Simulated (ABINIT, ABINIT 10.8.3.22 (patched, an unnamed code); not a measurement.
## KMgF3 (Pm-3m): G0W0 on several meshes in ABINIT

How does the mesh move the gap of KMgF3 (Pm-3m)?

Method: PBE and many-body steps on it, plane waves, in ABINIT 10.8.3.22 (patched build).

**1. Set-up**

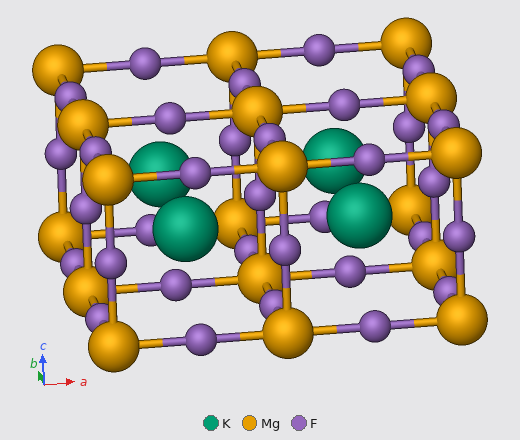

The cell as given, slightly off an axis (potassium teal, magnesium orange, fluorine purple). 2×2×1 cells are drawn. Some periodic images of atoms are drawn too.

The cell and positions come from the Crystallography Open Database and are kept as given unless a step says otherwise.

**2. Empty states on the mesh, 2×2×2 mesh, 134 bands**

This step: ABINIT 10.8.3.22 (patched build); DFT, PBE, plane waves, norm-conserving pseudopotentials.

The sums over transitions need many empty states on a uniform mesh; this step solves for them.

The input, run.abi:

```
acell 3*1.0 Angstrom
rprim 
  3.985900000000 0.000000000000 0.000000000000
  0.000000000000 3.985900000000 0.000000000000
  0.000000000000 0.000000000000 3.985900000000
ntypat 3
znucl 19 12 9
natom 5
typat 1 2 3 3 3
xred 
  0.500000000000 0.500000000000 0.500000000000
  0.000000000000 0.000000000000 0.000000000000
  0.500000000000 0.000000000000 0.000000000000
  0.000000000000 0.500000000000 0.000000000000
  0.000000000000 0.000000000000 0.500000000000
pp_dirpath "pseudos"
pseudos "K.upf, Mg.upf, F.upf"
ecut 38
ngkpt 2 2 2
nshiftk 1
shiftk 0 0 0
kptopt 1
chksymbreak 0
iscf -2
irdden 1
istwfk *1
nband 134
nbdbuf 12
tolwfr 1e-09
nstep 60
prtvol 0
indata_prefix "in"
outdata_prefix "out"
tmpdata_prefix "tmp"
```

The run is started by

```
abinit run.abi > log
```

Numbers of over 12 decimals in the logs are rounded to 6 here.

Output:

```text
.Version 10.8.3.22 of ABINIT. v10.8.2 released Aug 2026.

 Symmetries : space group Pm -3 m (#221); Bravais cP (primitive cubic)
[... echo of the input left out ...]
== DATASET  1 ==================================================================
-   mpi_nproc: 1, omp_nthreads: -1 (-1 if OMP is not activated)

--- !DatasetInfo
iteration_state: {dtset: 1, }
dimensions: {natom: 5, nkpt: 4, mband: 134, nsppol: 1, nspinor: 1, nspden: 1, mpw: 4801, }
cutoff_energies: {ecut:  38.0, pawecutdg:  -1.0, }
[...]
2.68626    2.73783    2.75186    2.80872    2.80872    2.86245    2.86245    2.86245
   2.86510    2.86510    2.86510    3.01706    3.01706    3.01706    3.04158    3.04265
   3.04266    3.07573    3.07576    3.07584    3.13209    3.13412
 prteigrs : prtvol=0 or 1, do not print more k-points.

== END DATASET(S) ==============================================================
================================================================================

 -outvars: echo values of variables after computation  --------
            nband         134
             nkpt           4
          spgroup         221
 [... the other variables as echoed above ...]

 Calculation completed.
```

Wall time 67 s (1 MPI rank of Arm Neoverse V2, shared host); peak memory 0.11 GiB.

Numbers from this step:

```yaml
gap: 7.354 eV
k_of_the_valence_top: 0.5, 0.5, 0.5
k_of_the_conduction_bottom: 0, 0, 0
least_direct_gap: 7.679 eV
k_points_computed: 4
lowest_point_of_the_top_converged_band_above_the_valence_top: 75.4994 eV
```

On this mesh the gap is 7.354 eV.

The density comes from a self-consistent run that is not shown.

**3. Screening, 2×2×2 mesh, 61 bands, screening to 114.3 eV**

The RPA dielectric matrix is built and inverted for each q.

This step: RPA screening on PBE, plane waves, norm-conserving pseudopotentials.

run.abi: that of step 2 with these lines changed.

```diff
@@ -23,10 +23,11 @@
 chksymbreak 0
-iscf -2
-irdden 1
 istwfk *1
-nband 134
-nbdbuf 12
-tolwfr 1e-09
-nstep 60
-prtvol 0
+occopt 1
+irdwfk 1
+optdriver 3
+nband 61
+ecuteps 4.2
+inclvkb 2
+awtr 1
+symchi 1
 indata_prefix "in"
```

The run is started by

```
abinit run.abi > log
```

Output:

```text
.Version 10.8.3.22 of ABINIT. v10.8.2 released Aug 2026.

 Symmetries : space group Pm -3 m (#221); Bravais cP (primitive cubic)
[... echo of the input left out ...]
== DATASET  1 ==================================================================
-   mpi_nproc: 1, omp_nthreads: -1 (-1 if OMP is not activated)

--- !DatasetInfo
iteration_state: {dtset: 1, }
dimensions: {natom: 5, nkpt: 4, mband: 61, nsppol: 1, nspinor: 1, nspden: 1, mpw: 4801, }
cutoff_energies: {ecut:  38.0, pawecutdg:  -1.0, }
electrons: {nelect:   4.00000000E+01, charge:   0.00000000E+00, occopt:   1.00000000E+00, tsmear:   1.00000000E-02, }

 SCREENING: Calculation of the susceptibility and dielectric matrices

 Based on a program developped by R.W. Godby, V. Olevano, G. Onida, and L. Reining.
 Incorporated in ABINIT by V. Olevano, G.-M. Rignanese, and M. Torrent.
.Using double precision arithmetic ; gwpc =  8

[... cell and pseudopotentials left out ...]
--------------------------------------------------------------------------------

 ==== K-mesh for the wavefunctions ====
 Number of points in the irreducible wedge :     4
[... list of points left out ...]
 Together with 48 symmetry operations and time-reversal symmetry
 yields     8 points in the full Brillouin Zone.

 ==== Q-mesh for the screening function ====
 Number of points in the irreducible wedge :     4
[... list of points left out ...]
 Together with 48 symmetry operations and time-reversal symmetry
 yields     8 points in the full Brillouin Zone.

 setmesh: FFT mesh size selected  =    27x   27x   27
          total number of points  =        19683

 vcoul_init : cutoff-mode = AUXILIARY_FUNCTION
 q-points for optical limit:   1
     1)      0.000010    0.000020    0.000030

- screening: taking advantage of time-reversal symmetry
- Maximum band index for partially occupied states nbvw = 20
- Remaining bands to be divided among processors   nbcw = 41
- Number of bands treated by each node ~41

 Number of electrons calculated from density =   40.0000; Expected =   40.0000
 average of density, n =  0.093602
 r_s =    1.3663
 omega_plasma =   29.5119 [eV]

 calculating chi0 at frequencies [eV] :
  1    0.000000E+00    0.000000E+00
  2    0.000000E+00    2.951194E+01

--------------------------------------------------------------------------------
  q-point number  1        q = ( 0.000000, 0.000000, 0.000000) [r.l.u.]
--------------------------------------------------------------------------------
[... chi0 elements left out ...]
 For q-point:  0.000010 0.000020 0.000030
  dielectric constant =   2.0149
  dielectric constant without local fields =   2.1493

  Average fulfillment of the sum rule on Im[epsilon] for q-point    1 :     30.43  [%]
[... wings left out ...]
  q-point number  2        q = ( 0.500000, 0.000000, 0.000000) [r.l.u.]
--------------------------------------------------------------------------------
[... chi0 elements left out ...]
  Average fulfillment of the sum rule on Im[epsilon] for q-point    2 :     38.22  [%]

 [... 2 further q-points ...]
```

The job ended after 14 s (1 MPI rank; peak memory 0.21 GiB).

Numbers from this step:

* ε∞ with local fields, on this mesh, along the program's q direction: 2.015
* the same without local fields: 2.149
* plasma frequency: 29.51 eV
* plane waves in the screening matrix: 179

Local fields lower ε∞ by 6 %. On a Γ-centred mesh this coarse the value itself is usually too large, while a short band sum pulls it down.

**4. 2×2×2**

The self-energy is evaluated for the states that the input lists, and the levels follow from it, in one-shot runs by the linearised quasiparticle equation.

This step: G0W0 on PBE, plane waves, norm-conserving pseudopotentials.

run.abi: that of step 3 with these lines changed.

```diff
@@ -26,8 +26,17 @@
 irdwfk 1
-optdriver 3
+optdriver 4
 nband 61
+gwcalctyp 0
+ecutsigx 38
+symsigma 1
+nkptgw 2
+kptgw 
+  0.5000000000 0.5000000000 0.5000000000
+  0.0000000000 0.0000000000 0.0000000000
+bdgw 
+  18 23
+  18 23
 ecuteps 4.2
-inclvkb 2
-awtr 1
-symchi 1
+irdscr 1
+ppmodel 1
 indata_prefix "in"
```

The run is started by

```
abinit run.abi > log
```

Output:

```text
.Version 10.8.3.22 of ABINIT. v10.8.2 released Aug 2026.

 Symmetries : space group Pm -3 m (#221); Bravais cP (primitive cubic)
[... echo of the input left out ...]
== DATASET  1 ==================================================================
-   mpi_nproc: 1, omp_nthreads: -1 (-1 if OMP is not activated)

--- !DatasetInfo
iteration_state: {dtset: 1, }
dimensions: {natom: 5, nkpt: 4, mband: 61, nsppol: 1, nspinor: 1, nspden: 1, mpw: 4801, }
cutoff_energies: {ecut:  38.0, pawecutdg:  -1.0, }
electrons: {nelect:   4.00000000E+01, charge:   0.00000000E+00, occopt:   1.00000000E+00, tsmear:   1.00000000E-02, }

 SIGMA: Calculation of the GW corrections

 Based on a program developped by R.W. Godby, V. Olevano, G. Onida, and L. Reining.
 Incorporated in ABINIT by V. Olevano, G.-M. Rignanese, and M. Torrent.
.Using double precision arithmetic ; gwpc =  8

[... cell and pseudopotentials left out ...]
--------------------------------------------------------------------------------

 ==== K-mesh for the wavefunctions ====
 Number of points in the irreducible wedge :     4
[... list of points left out ...]
 Together with 48 symmetry operations and time-reversal symmetry
 yields     8 points in the full Brillouin Zone.

 ==== Q-mesh for screening function ====
 Number of points in the irreducible wedge :     4
[... list of points left out ...]
 Together with 48 symmetry operations and time-reversal symmetry
 yields     8 points in the full Brillouin Zone.

 vcoul_init : cutoff-mode = AUXILIARY_FUNCTION
 q-points for optical limit:   1
     1)      0.000010    0.000020    0.000030
 setmesh: FFT mesh size selected  =    45x   45x   45
          total number of points  =        91125

 Number of electrons calculated from density =   40.0000; Expected =   40.0000
 average of density, n =  0.093602
 r_s =    1.3663
 omega_plasma =   29.5119 [eV]

 === KS Band Gaps ===
  >>>> For spin  1
   Minimum direct gap =   7.6793 [eV], located at k-point      :   0.0000  0.0000  0.0000
   Fundamental gap    =   7.3534 [eV], Top of valence bands at :   0.5000  0.5000  0.5000
                                       Bottom of conduction at :   0.0000  0.0000  0.0000
 SIGMA fundamental parameters:
 PLASMON POLE MODEL  1
 number of plane-waves for SigmaX                 4801
 number of plane-waves for SigmaC and W            179
 number of plane-waves for wavefunctions          4801
 number of bands                                    61
 number of independent spin polarizations            1
 number of spinorial components                      1
 number of k-points in IBZ                           4
 number of q-points in IBZ                           4
 number of symmetry operations                      48
 number of k-points in BZ                            8
 number of q-points in BZ                            8
 number of frequencies for dSigma/dE                 9
 frequency step for dSigma/dE [eV]                0.25
 number of omega for Sigma on real axis              0
 max omega for Sigma on real axis  [eV]           0.00
 zcut for avoiding poles [eV]                     0.10

 EPSILON^-1 parameters (SCR file):
 dimension of the eps^-1 matrix on file            179
 dimension of the eps^-1 matrix used               179
 number of plane-waves for wavefunctions          4801
 number of bands                                    61
 number of q-points in IBZ                           4
 number of frequencies                               2
 number of real frequencies                          1
 number of imag frequencies                          1

 matrix elements of self-energy operator (all in [eV])

 Perturbative Calculation

--- !SelfEnergy_ee
iteration_state: {dtset: 1, }
kpoint     : [   0.500,    0.500,    0.500, ]
spin       : 1
KS_gap     :   10.483
QP_gap     :   15.193
Delta_QP_KS:    4.709
data: !SigmaeeData |
     Band     E0 <VxcDFT>   SigX SigC(E0)      Z dSigC/dE  Sig(E)    E-E0       E
       18   0.825 -22.989 -30.354   5.043   0.829  -0.206 -24.914  -1.925  -1.100
       19   0.825 -22.989 -30.354   5.043   0.829  -0.206 -24.914  -1.925  -1.100
       20   0.825 -22.989 -30.354   5.043   0.829  -0.206 -24.914  -1.925  -1.100
       21  11.308 -11.314  -5.632  -2.583   0.898  -0.113  -8.530   2.784  14.092
       22  11.308 -11.314  -5.632  -2.583   0.898  -0.113  -8.530   2.784  14.092
       23  11.308 -11.314  -5.632  -2.583   0.898  -0.113  -8.530   2.784  14.092

--- !SelfEnergy_ee
iteration_state: {dtset: 1, }
kpoint     : [   0.000,    0.000,    0.000, ]
spin       : 1
KS_gap     :    7.679
QP_gap     :   11.495
Delta_QP_KS:    3.816
data: !SigmaeeData |
     Band     E0 <VxcDFT>   SigX SigC(E0)      Z dSigC/dE  Sig(E)    E-E0       E
[...]
21   8.179 -10.716  -6.020  -2.635   0.899  -0.113  -8.863   1.853  10.031
       22  10.942 -10.106  -4.678  -2.546   0.901  -0.109  -7.508   2.598  13.540
       23  10.942 -10.106  -4.678  -2.546   0.901  -0.109  -7.508   2.598  13.540

== END DATASET(S) ==============================================================
================================================================================

 -outvars: echo values of variables after computation  --------
           etotal      0.0000000000E+00
            nband          61
             nkpt           4
          spgroup         221
 [... the other variables as echoed above ...]

 Calculation completed.
```

The job ended after 7.1 s (1 MPI rank; peak memory 0.26 GiB).

Numbers from this step:

```yaml
g0w0_gap_on_the_points_computed: 11.13 eV
starting_gap_on_the_mesh: 7.354 eV
k_of_the_valence_top: 0.5, 0.5, 0.5
k_of_the_conduction_bottom: 0, 0, 0
z_at_the_valence_top: 0.829
z_at_the_conduction_bottom: 0.899
least_direct_g0w0_gap_on_the_computed_points: 11.50 eV
```

The gap on the mesh goes from 7.35 eV to 11.13 eV, a correction of +3.78 eV.

**5. Empty states on the mesh, 4×4×4 mesh, 67 bands**

This step: DFT, PBE, plane waves, norm-conserving pseudopotentials.

run.abi: that of step 4 with these lines changed.

```diff
@@ -18,3 +18,3 @@
 ecut 38
-ngkpt 2 2 2
+ngkpt 4 4 4
 nshiftk 1
@@ -23,20 +23,10 @@
 chksymbreak 0
+iscf -2
+irdden 1
 istwfk *1
-occopt 1
-irdwfk 1
-optdriver 4
-nband 61
-gwcalctyp 0
-ecutsigx 38
-symsigma 1
-nkptgw 2
-kptgw 
-  0.5000000000 0.5000000000 0.5000000000
-  0.0000000000 0.0000000000 0.0000000000
-bdgw 
-  18 23
-  18 23
-ecuteps 4.2
-irdscr 1
-ppmodel 1
+nband 67
+nbdbuf 6
+tolwfr 1e-09
+nstep 60
+prtvol 0
 indata_prefix "in"
```

The run is started by

```
abinit run.abi > log
```

Output:

```text
.Version 10.8.3.22 of ABINIT. v10.8.2 released Aug 2026.

 Symmetries : space group Pm -3 m (#221); Bravais cP (primitive cubic)
[... echo of the input left out ...]
== DATASET  1 ==================================================================
-   mpi_nproc: 1, omp_nthreads: -1 (-1 if OMP is not activated)

--- !DatasetInfo
iteration_state: {dtset: 1, }
dimensions: {natom: 5, nkpt: 10, mband: 67, nsppol: 1, nspinor: 1, nspden: 1, mpw: 4801, }
cutoff_energies: {ecut:  38.0, pawecutdg:  -1.0, }
[...]
1.19429    1.19429    1.29579    1.29579    1.35589    1.44168    1.57022    1.57789
   1.57789    1.57789    1.59241    1.59241    1.59241    1.61035    1.61035    1.61035
   1.67415    1.67415    1.73367
 prteigrs : prtvol=0 or 1, do not print more k-points.

== END DATASET(S) ==============================================================
================================================================================

 -outvars: echo values of variables after computation  --------
            nband          67
             nkpt          10
          spgroup         221
 [... the other variables as echoed above ...]

 Calculation completed.
```

Wall time 57 s (1 MPI rank); peak memory 0.12 GiB.

This step gave:

- gap: 7.354 eV
- k of the valence top: 0.5, 0.5, 0.5
- k of the conduction bottom: 0, 0, 0
- least direct gap: 7.679 eV
- k points computed: 10
- lowest point of the top converged band, above the valence top: 40.57 eV

On this mesh the gap is 7.354 eV.

[end of part 1 of 2]

[Paths, hosts, dates, memory and timing lines, banners, echoed tables and standing remarks are left out of the program output.]

[Logs are printed without paths, hosts, clocks, repeated set-up lines and the standing remarks that a program may print on its own settings, such as how far it seeks lower states.]

[Runs of the session that timed out or met a known fault of the program may be left out.]

[Hosts, paths, dates, database ids (printed as entryN), source tags and the programs' standing remarks are cut or masked in the printed files.]

[G0W0 gaps are taken among the corrected bands and points alone; a level outside them can change the order at an edge.]

[Where the unnamed code stands beside ABINIT at settings called matched, ABINIT's density can come from a denser mesh and the files from another edition; pairs whose starting gaps differed by over 0.03 eV were left out, so agreement reads better than it is.]
